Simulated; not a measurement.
# ZrO₂: how the gap follows the volume

ZrO₂ (space group Fm3̄m, No. 225), a = 5.113 Å. The volume was set and the cell shape and atoms relaxed; bands by Quantum ESPRESSO with PBE. The gap is that between the band edges, searched over the whole zone.

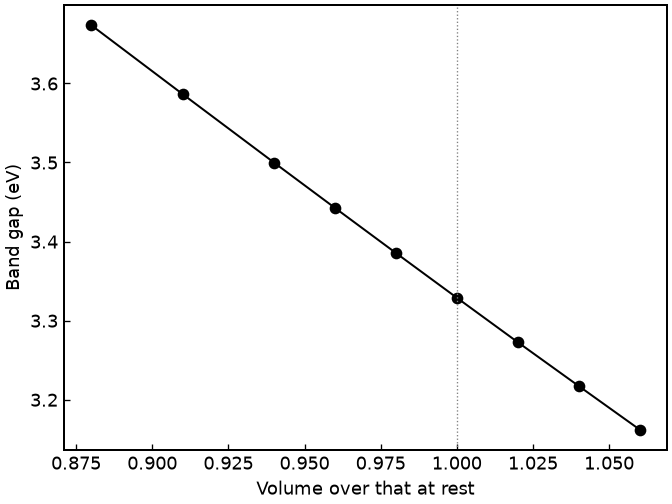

Around the cell at rest the gap narrows as the crystal expands: dE_g/d(ln V) is −2.8 eV, or 12 meV/GPa. PBE as a rule gives gaps that are too small; their change with strain is more reliable. The runs have no spin–orbit coupling. Pure ZrO₂ takes this form only at high temperature.

Values given without a source come from calculations.

Measured cost of this study's runs, whether or not they are used above (Quantum ESPRESSO's pw.x, PBE, ZrO2, 3 atoms, cutoff 84 Ry), all on 8 MPI ranks of Arm Neoverse V1, shared host:

| run | k-mesh | dense mesh | runs | wall time |
| --- | --- | --- | --- | --- |
| SCF | 6×6×6 | – | 11 | 2.6 to 5 s each |
| cell relaxation | 6×6×6 | – | 1 | 12 s |
| states at fixed density | 14×14×14 | 14×14×14 | 9 | 6.5 to 9.2 s each |
| bands at fixed density | – | – | 20 | 1.9 to 14 s each |

Each time is that of one step. Some steps read the files of earlier runs, which need not all be listed here.

[This study's Quantum ESPRESSO runs used version 7.5.]
